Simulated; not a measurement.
# One crystal, many levels of theory: SnS2 (P6_3mc)

Wanted: a ladder of band gaps for SnS2 (P6_3mc), cheapest first.

Program: an electronic-structure code. Level of theory: density functionals, hybrids and G0W0, plane waves, PAW. Results are calculated unless marked as measured.

## Step 1: Set-up

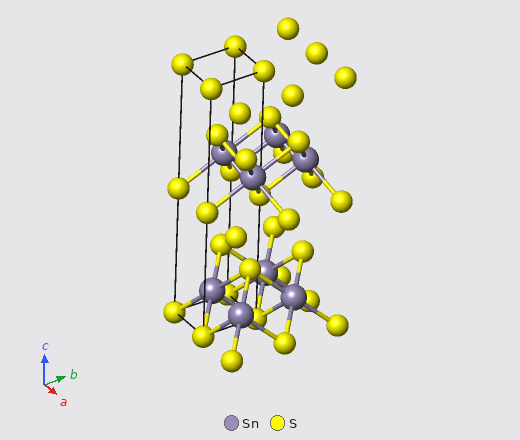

The cell as given, slightly off an axis (tin purple, sulfur yellow). 2×2×1 cells are drawn. Bonds to atoms that aren't drawn are left out. Some periodic images of atoms are drawn too.

The structure was relaxed with LDA. This is not the form that SnS2 usually takes at ambient conditions. The runs that relaxed it are not among those shown. The default PAW set here is soft_2. Its files were made with PBE.

## Step 2: LDA on the 12×12×2 mesh

The cheap functional maps the bands first; the places of the edges decide which points the dearer methods must see.

This step: DFT, LDA, plane waves, PAW.

The input, input.yaml:

```yaml
crystal:
  lattice:
    - [3.6329521129, 0.0, 0.0]
    - [-1.8164760564, 3.1462288205, 0.0]
    - [0.0, 0.0, 11.4301507373]
  atoms:
    - { symbol: Sn, position: [0.3333333333, 0.6666666667, 0.6251043855] }
    - { symbol: Sn, position: [0.6666666667, 0.3333333333, 0.1251043855] }
    - { symbol: S, position: [0.6666666667, 0.3333333333, 0.7532371345] }
    - { symbol: S, position: [0.3333333333, 0.6666666667, 0.2532371345] }
    - { symbol: S, position: [0.0, 0.0, -0.00333952] }
    - { symbol: S, position: [0.0, 0.0, 0.49666048] }
kpoints:
  mp_grid: { grid: [12, 12, 2] }
  band_path:
    path:
      - [[0.0, 0.0, 0.0], [0.5, 0.0, 0.0], [0.33333333, 0.33333333, 0.0], [0.0, 0.0, 0.0], [0.0, 0.0, 0.5], [0.5, 0.0, 0.5], [0.33333333, 0.33333333, 0.5], [0.0, 0.0, 0.5]]
      - [[0.5, 0.0, 0.5], [0.5, 0.0, 0.0]]
      - [[0.33333333, 0.33333333, 0.5], [0.33333333, 0.33333333, 0.0]]
    npoints: 10
hamiltonian:
  xc: lda
scf:
  occupations: { method: fermi_dirac, width: 0.02 }
  n_extra_bands: 6
output:
  eigenvalues: true
  write_density: true
  write_potential: true
  elf: true
  volumetric_format: npy
```

Run with:

```bash
$ dft run input.yaml --threads 3 --pin off --max-ram 92160MiB --backend cuda --events-out ev --progress --plain --runs-dir out --devices 1 --max-vram 13GiB
```

Numbers of over 12 decimals in the logs are rounded to 6 here.

Output:

```text
scf.n_extra_bands = 6 over 26 filled bands (N_el = 52.0): the run solves 32 bands
GPUs: using 1 of 1 available (devices: 1).
Engine: dft, x86_64-unknown-linux-gnu
Pseudopotentials: kind: paw
Pseudopotential: Sn, paw, valence charge 14, recommended cutoff 420 eV (normal), Sn.paw
Pseudopotential: S, paw, valence charge 6, recommended cutoff 420 eV (normal), S.paw
Functional definition: SPW92
  exchange = slater_x
  correlation = pw_c
device memory: the entry about to start is reckoned to put 2.9 GiB on a device that reports 64.1 GiB free (of which the cap on the GPU budget leaves the run 13.0 GiB)
GPU FFT provider: cuFFT
GPU libraries: cuBLAS 13.8.2, cuFFT 12.4.0, cuSOLVER 12.3.4
Crystal: 6 atoms, lattice volume = 130.648 Å³
Basis set: ecut = 420 eV, 2499 PW (Γ)
Bands: 32, of which v1, the nominal top of the filled ones, is band 26 counted from 1 (25 counted from 0)
Symmetry: 12 space group operations
Space group: P63mc (ITA 186), of the structure as read, at distance tolerance 5.1e-5 Å
k-points: 38 of 288
Non-local potential: Sn, projectors of the file, l = 0: 2, l = 1: 2, l = 2: 2, l = 3: 2
Non-local potential: S, projectors of the file, l = 0: 2, l = 1: 2, l = 2: 2
PAW form: soft (Blöchl's): semilocal exchange-correlation on the pseudo side does not see the compensation charge
PAW frozen core: Sn, regenerated for the run's functional, and the local potential with it (the file was generated under x = pbe(κ = 0.804, μ = 0.219515), c = pbe(β = 0.066725))
PAW frozen core: S, regenerated for the run's functional, and the local potential with it (the file was generated under x = pbe(κ = 0.804, μ = 0.219515), c = pbe(β = 0.066725))
PAW one-centre angular grid: Sn, 590 points (default); XC on 64 Gauss nodes
PAW one-centre angular grid: S, 110 points (default); XC on 64 Gauss nodes
Initial density: superposition of atomic densities (neutral atoms: chi_scale 0, normalization atom), corrected by the library's trained network
Initial wavefunctions: pseudopotential atomic-orbital guess
GPU buffer pool allocated for 50000 grid points (all kernels)
GPU transforms: local potential and band sums: pruned to the plane-wave sphere, on 25×25×80
Functional: x = slater, c = lda
SCF iter   1: F=—  HF=-15239.624117 eV  |F-HF|=—  |Δ(HF+E_count)|=         —  Δρ=8.04e-3  dr2=8.73e-2  ethr=1.77e-3  ⟨swp⟩=7.2  Hψ=5655  notcnv=0
preconditioner: auto → Resta (q_TF=auto, 2.340 Å⁻¹)  ε∞=3.3  [insulator: Δε(μ)=0.785 eV  Ē_g=15.462 eV  σ=0.020 eV  W_gap=1.00  n_scr=38 (ndim 8)  ℏωp=23.4 eV  f_vac=0.017  D(μ)=0.00/eV (n_scr^D=0)  ε∞_Penn≈3.3]
SCF iter   2: F=—  HF=-15239.601294 eV  |F-HF|=—  |Δ(HF+E_count)|=   2.28e-2  Δρ=3.54e-3  dr2=1.10e-2  ethr=1.68e-4  ⟨swp⟩=2.7  Hψ=2016  notcnv=0  defer=57
SCF iter   3: F=—  HF=-15239.598099 eV  |F-HF|=—  |Δ(HF+E_count)|=   3.19e-3  Δρ=7.54e-4  dr2=5.80e-4  ethr=2.12e-5  ⟨swp⟩=2.0  Hψ=2318  notcnv=0  defer=57
SCF iter   4: F=—  HF=-15239.598024 eV  |F-HF|=—  |Δ(HF+E_count)|=   7.59e-5  Δρ=1.86e-4  dr2=4.48e-5  ethr=1.12e-6  ⟨swp⟩=2.9  Hψ=2312  notcnv=0  defer=57
SCF iter   5: F=—  HF=-15239.598047 eV  |F-HF|=—  |Δ(HF+E_count)|=   2.36e-5  Δρ=4.05e-5  dr2=2.64e-6  ethr=8.61e-8  ⟨swp⟩=2.3  Hψ=2027  notcnv=0  defer=57
SCF iter   6: F=—  HF=-15239.598048 eV  |F-HF|=—  |Δ(HF+E_count)|=   7.43e-7  Δρ=1.00e-5  dr2=1.55e-7  ethr=5.07e-9  ⟨swp⟩=2.4  Hψ=1997  notcnv=0  defer=57
SCF iter   7: F=-15239.598048 eV  HF=-15239.598048 eV  |F-HF|=3.25e-8  |Δ(HF+E_count)|=  1.13e-10  Δρ=4.10e-6  dr2=4.27e-8  ethr=1.92e-10  ⟨swp⟩=8.1  Hψ=3465  notcnv=0
SCF 1 converged in 7 iterations: F = -15239.598048 eV  dr2 = 4.27e-8
[...]
device memory: the entry about to start is reckoned to put 1.8 GiB on a device that reports 60.2 GiB free (of which the cap on the GPU budget leaves the run 13.0 GiB)
NSCF: frozen V_eff on 93 k-points
SCF converged after 7 iterations
Free energy (F): -15239.598048 eV
Harris-Foulkes:  -15239.598048 eV  (|F-HF|=3.25e-8)
Internal energy: -15239.598048 eV  (E = F + TS)
E sigma→0 (E₀):  -15239.598048 eV
Fermi energy:    7.416925 eV
--- Per-component energies (eV) ---
  E_band       = -223.570820
  E_kinetic    = 806.601622
  E_local      = -3017.014847  (includes V_loc(G=0)·N_el)
  E_nonlocal   = 66.723295
  E_hartree    = 1608.039707
  E_xc         = -1140.097814
  E_vxc        = -545.388507  (∫ρ·V_xc dr)
  E_paw        = -10276.739939  (= ΣΔE_a)
  E_vpaw       = -750.571752  (= ΣTr[D̂ρ^β])
  E_aug_tail   = 0.000005  (compensation charges beyond the density's cutoff)
  E_ewald      = -3288.572664
  E_core_change = 1.462587  (= ΣΔE_core)
  E_smearing   = -0.000000  (= −TS)
  E_closure    = 0.000000  (closes the sum)
  Σ components = -15239.598048   (vs F -15239.598048, Δ=0.00e0)
--- Band table (eV; the first three rows and the last of 38) ---
  k-point 0: bands = [... 22 lower, 6.4214, 6.6184, 6.6184, 6.9760, 8.5684, 9.9352, 10.2204, 10.4245, ... 2 higher]
  k-point 1: bands = [... 22 lower, 6.5379, 6.5379, 6.5379, 6.5379, 9.4215, 9.4215, 10.3134, 10.3134, ... 2 higher]
  k-point 2: bands = [... 22 lower, 6.2811, 6.4723, 6.7034, 6.9840, 9.0737, 9.9025, 10.6514, 10.8398, ... 2 higher]
  k-point 37: bands = [... 22 lower, 5.9168, 5.9168, 5.9223, 5.9223, 9.1808, 9.1808, 12.7057, 12.7057, ... 2 higher]
```

Elapsed: 7.4 s, on 1 × NVIDIA H100 80GB HBM3 (shared by 6 runs) with 3 threads of AMD EPYC 7R13 (Zen 3), shared host; peak memory 0.94 GiB.

This step gave:

```
filled bands         : 26
gap                  : 0.8393 eV
valence top at       : k = (0.033, 0.033, 0.000)
conduction bottom at : M
least direct gap     : 1.248 eV
```

The gap is indirect, with the least direct gap 0.41 eV higher.

## Step 3: LDA+SOC on the 12×12×2 mesh

The many-body steps leave out spin-orbit coupling, so its effect is taken from a two-component run, with twice the bands.

This step: DFT, LDA with spin-orbit coupling, plane waves, PAW.

input.yaml, the sections that differ from step 2:

```yaml
kpoints:
  mp_grid: { grid: [12, 12, 2] }
  band_path:
    path:
      - [0.0, 0.0, 0.0]
      - [0.5, 0.0, 0.0]
      - [0.33333333, 0.33333333, 0.0]
      - [0.0, 0.0, 0.5]
      - [0.5, 0.0, 0.5]
      - [0.33333333, 0.33333333, 0.5]
      - [0.033333333, 0.033333333, 0.0]
    npoints: 1
scf:
  occupations: { method: fermi_dirac, width: 0.02 }
  n_extra_bands: 12
magnetization:
  noncollinear: true
  spin_orbit: true
output:
  eigenvalues: true
# crystal, hamiltonian: as in step 2
```

Output:

```text
[...]
GPUs: using 1 of 1 available (devices: 1).
[...]
non-collinear run that drives no moment, with spin-orbit: no starting moment large enough to seed its density (crystal.atoms[].spin), no starting occupations that ask for one, no magnetisation constraint and no magnetic field, so the semilocal B_xc is pinned to zero
[...]
GPU FFT provider: cuFFT
GPU libraries: cuBLAS 13.8.2, cuFFT 12.4.0, cuSOLVER 12.3.4
Crystal: 6 atoms, lattice volume = 130.648 Å³
Basis set: ecut = 420 eV, 2499 PW (Γ)
Bands: 64, of which v1, the nominal top of the filled ones, is band 52 counted from 1 (51 counted from 0)
Symmetry: 12 space group operations + 12 with time reversal
[...]
k-points: 38 of 288
Projection manifold: j_resolved (fully-relativistic pseudo-atomic orbitals)
[...]
GPU buffer pool allocated for 50000 grid points (all kernels)
[...]
site 0: m = (+0.0000, +0.0000, +0.0000) μB, |m| = 0.0000 μB  (R = 1.06 Å)
  site 1: m = (+0.0000, +0.0000, +0.0000) μB, |m| = 0.0000 μB  (R = 1.06 Å)
  site 2: m = (+0.0000, +0.0000, +0.0000) μB, |m| = 0.0000 μB  (R = 1.06 Å)
  site 3: m = (+0.0000, +0.0000, +0.0000) μB, |m| = 0.0000 μB  (R = 1.06 Å)
  site 4: m = (+0.0000, +0.0000, +0.0000) μB, |m| = 0.0000 μB  (R = 1.06 Å)
  site 5: m = (+0.0000, +0.0000, +0.0000) μB, |m| = 0.0000 μB  (R = 1.06 Å)
Free energy (F): -15243.716387 eV
[...]
Internal energy: -15243.716387 eV  (E = F + TS)
E sigma→0 (E₀):  -15243.716387 eV
Fermi energy:    7.419180 eV
[...]
--- Band table (eV; the first three rows and the last of 38) ---
  k-point 0: bands = [... 48 lower, 6.6406, 6.6406, 6.9805, 6.9805, 8.5717, 8.5717, 9.9384, 9.9384, ... 8 higher]
  k-point 1: bands = [... 48 lower, 6.5628, 6.5628, 6.5628, 6.5628, 9.4236, 9.4236, 9.4236, 9.4236, ... 8 higher]
  k-point 2: bands = [... 48 lower, 6.7009, 6.7011, 6.9846, 6.9876, 9.0756, 9.0774, 9.8964, 9.9053, ... 8 higher]
  k-point 37: bands = [... 48 lower, 5.9251, 5.9251, 5.9277, 5.9277, 9.1769, 9.1769, 9.1870, 9.1870, ... 8 higher]
[key lines of the parts left out:]
SCF converged after 8 iterations
Magnetization: |M| = 0.0000 μB,  M = (+0.0000, +0.0000, +0.0000) μB
```

Wall time 9.1 s (1 × NVIDIA H100 80GB HBM3 (shared by 6 runs) with 3 threads); peak memory 0.94 GiB.

This step gave:

* gap: 0.8380 eV
* valence top at: k = (0.033, 0.033, 0.000)
* conduction bottom at: M
* least direct gap: 1.247 eV

The gap is that of LDA.

## Step 4: HSE06 on the 6×6×2 mesh

The screened hybrid is the usual rung above semilocal functionals: a quarter of exact exchange, cut off beyond a few ångström.

This step: DFT, HSE06, plane waves, PAW.

input.yaml: that of step 3 with these lines changed.

```diff
@@ -13,3 +13,3 @@
 kpoints:
-  mp_grid: { grid: [12, 12, 2] }
+  mp_grid: { grid: [6, 6, 2] }
   band_path:
@@ -25,9 +25,6 @@
 hamiltonian:
-  xc: lda
+  xc: hse06
 scf:
-  occupations: { method: fermi_dirac, width: 0.02 }
-  n_extra_bands: 12
-magnetization:
-  noncollinear: true
-  spin_orbit: true
+  occupations: { method: fixed }
+  n_extra_bands: 6
 output:
```

Output:

```text
[...]
GPUs: using 1 of 1 available (devices: 1).
[...]
davidson cushion auto → on  (no smearing: the cushion is to keep the highest requested band from converging to the state above it; pin scf.eigensolver.cushion to override)
[...]
GPU FFT provider: cuFFT
GPU libraries: cuBLAS 13.8.2, cuFFT 12.4.0, cuSOLVER 12.3.4
Crystal: 6 atoms, lattice volume = 130.648 Å³
Basis set: ecut = 420 eV, 2499 PW (Γ)
[...]
Fermi energy:    6.568501 eV
[...]
--- Band table (eV; the first three rows and the last of 14) ---
  k-point 0: bands = [... 22 lower, 6.0372, 6.2469, 6.2469, 6.5685, 9.3822, 10.7248, 10.9824, 11.2091, ... 2 higher]
  k-point 1: bands = [... 22 lower, 6.1615, 6.1615, 6.1615, 6.1615, 10.1762, 10.1762, 11.0853, 11.0853, ... 2 higher]
  k-point 2: bands = [... 22 lower, 5.2326, 6.0739, 6.4001, 6.5317, 10.2205, 10.4364, 11.9818, 12.2517, ... 2 higher]
  k-point 13: bands = [... 22 lower, 5.4836, 5.4836, 5.4851, 5.4851, 9.9089, 9.9089, 13.6297, 13.6297, ... 2 higher]
[key lines of the parts left out:]
Free energy (F): -15669.221758 eV
```

The job ended after 29 s (1 × NVIDIA H100 80GB HBM3 (shared by 6 runs) with 3 threads; peak memory 1.3 GiB).

Numbers from this step:

* gap: 1.888 eV
* valence top at: k = (0.033, 0.033, 0.000)
* conduction bottom at: M
* least direct gap: 2.270 eV

The gap stands +1.05 eV against LDA.

## Step 5: PBE0 on the 6×6×2 mesh

PBE0 keeps its quarter of exact exchange at all distances, which suits crystals with ε∞ near 4 best.

This step: DFT, PBE0, plane waves, PAW.

input.yaml: that of step 4 with these lines changed.

```diff
@@ -25,3 +25,3 @@
 hamiltonian:
-  xc: hse06
+  xc: pbe0
 scf:
@@ -31 +31,5 @@
   eigenvalues: true
+  write_density: true
+  write_potential: true
+  elf: true
+  volumetric_format: npy
```

Output:

```text
[...]
GPUs: using 1 of 1 available (devices: 1).
[...]
GPU FFT provider: cuFFT
GPU libraries: cuBLAS 13.8.2, cuFFT 12.4.0, cuSOLVER 12.3.4
Crystal: 6 atoms, lattice volume = 130.648 Å³
Basis set: ecut = 420 eV, 2499 PW (Γ)
Bands: 32, of which v1, the nominal top of the filled ones, is band 26 counted from 1 (25 counted from 0)
Symmetry: 12 space group operations
[...]
k-points: 14 of 72
[...]
Fermi energy:    6.200980 eV
[...]
--- Band table (eV; the first three rows and the last of 14) ---
  k-point 0: bands = [... 22 lower, 5.6753, 5.8882, 5.8882, 6.2010, 9.6849, 11.0679, 11.3158, 11.5435, ... 2 higher]
  k-point 1: bands = [... 22 lower, 5.8016, 5.8016, 5.8016, 5.8016, 10.4991, 10.4991, 11.4196, 11.4196, ... 2 higher]
  k-point 2: bands = [... 22 lower, 4.8511, 5.7078, 6.0410, 6.1625, 10.5633, 10.7824, 12.3219, 12.6044, ... 2 higher]
  k-point 13: bands = [... 22 lower, 5.1003, 5.1003, 5.1032, 5.1032, 10.2624, 10.2624, 14.0003, 14.0003, ... 2 higher]
[key lines of the parts left out:]
Free energy (F): -15668.501165 eV
```

Elapsed: 21 s, on 1 × NVIDIA H100 80GB HBM3 (shared by 6 runs) with 3 threads; peak memory 1.3 GiB; 29 s of CPU time.

Numbers from this step:

```yaml
gap: 2.579 eV
valence_top_at: k = (0.033, 0.033, 0.000)
conduction_bottom_at: M
least_direct_gap: 2.958 eV
```

The gap stands +1.74 eV against LDA.

## Step 6: G0W0@LDA, 6×6×2 mesh, 839 empty bands, screening to 200 eV

G0W0 replaces the xc potential by the self-energy, built once from these orbitals. Only a window of levels is corrected, while the sums run over the empty bands that the input names.

This step: G0W0 on LDA, plane waves, PAW.

The input, input.yaml:

```yaml
crystal:
  lattice:
    - [3.6329521129, 0.0, 0.0]
    - [-1.8164760564, 3.1462288205, 0.0]
    - [0.0, 0.0, 11.4301507373]
  atoms:
    - { symbol: Sn, position: [0.3333333333, 0.6666666667, 0.6251043855] }
    - { symbol: Sn, position: [0.6666666667, 0.3333333333, 0.1251043855] }
    - { symbol: S, position: [0.6666666667, 0.3333333333, 0.7532371345] }
    - { symbol: S, position: [0.3333333333, 0.6666666667, 0.2532371345] }
    - { symbol: S, position: [0.0, 0.0, -0.00333952] }
    - { symbol: S, position: [0.0, 0.0, 0.49666048] }
kpoints:
  mp_grid: { grid: [6, 6, 2] }
hamiltonian:
  xc: lda
scf:
  occupations: { method: fixed }
gw:
  n_empty_bands: 839
  ecut_chi: 200.0
  qp_bands: [v2, c2]
  qp_kpoints: band_edges
  screening: { model: contour_deformation }
```

Output:

```text
GPUs: using 1 of 1 available (devices: 1).
[...]
GPU FFT provider: cuFFT
GPU libraries: cuBLAS 13.8.2, cuFFT 12.4.0, cuSOLVER 12.3.4
Crystal: 6 atoms, lattice volume = 130.648 Å³
Basis set: ecut = 420 eV, 2499 PW (Γ)
Bands: 32, of which v1, the nominal top of the filled ones, is band 26 counted from 1 (25 counted from 0)
Symmetry: 12 space group operations
[...]
k-points: 14 of 72
[...]
1    28      9.4229   -12.5015    -3.8821   -16.7211  0.7637     9.7623     9.7605  root
[...]
12    25      5.7740   -17.4591     2.1231   -14.8118  0.7151     5.2398     5.2499  root
    12    26      6.5831   -18.2943     1.8533   -15.8838  0.7306     6.0186     6.0260  root
    12    27      9.3950   -11.6289    -4.0408   -16.0236  0.7477     9.7514     9.7488  root
    12    28      9.3950   -11.6289    -4.0408   -16.0236  0.7477     9.7514     9.7488  root
[key lines of the parts left out:]
SCF converged after 7 iterations
Free energy (F): -15239.583580 eV
Fermi energy:    6.978454 eV
```

The job ended after 1.8 min (1 × NVIDIA H100 80GB HBM3 (shared by 6 runs) with 3 threads; peak memory 3.2 GiB).

Numbers from this step:

| Quantity | Value |
| --- | --- |
| bands summed | 865 |
| RPA ε∞ on this mesh (eigenvalues) | 7.867, 9.532, 9.532 |
| plane waves in the screening matrix | 837 |
| G0W0 gap on the mesh | 1.733 eV |
| k of the valence top | 0, 0, 0 |
| k of the conduction bottom | 0, -0.5, 0 |
| starting gap on the mesh | 0.8468 eV |
| least direct G0W0 gap on the computed points | 2.088 eV |

The gap on the mesh goes from 0.85 eV to 1.73 eV, a correction of +0.89 eV. Between the two edge states, bare exchange in place of the xc potential would open the gap by 6.24 eV, and correlation takes back 5.36 eV.

(Continued in part 2 of 2.)

[Paths, hosts, dates, memory and timing lines, banners, echoed tables and standing remarks are left out of the program output.]

[Logs are printed without paths, hosts, clocks, repeated set-up lines and the standing remarks that a program may print on its own settings, such as how far it seeks lower states.]

[Runs of the session that timed out or met a known fault of the program may be left out.]

[Cells called generated may have been cut or substituted from an entry of the Crystallography Open Database or the Materials Project.]

[Hosts, paths, dates, database ids (printed as entryN), source tags and the programs' standing remarks are cut or masked in the printed files.]
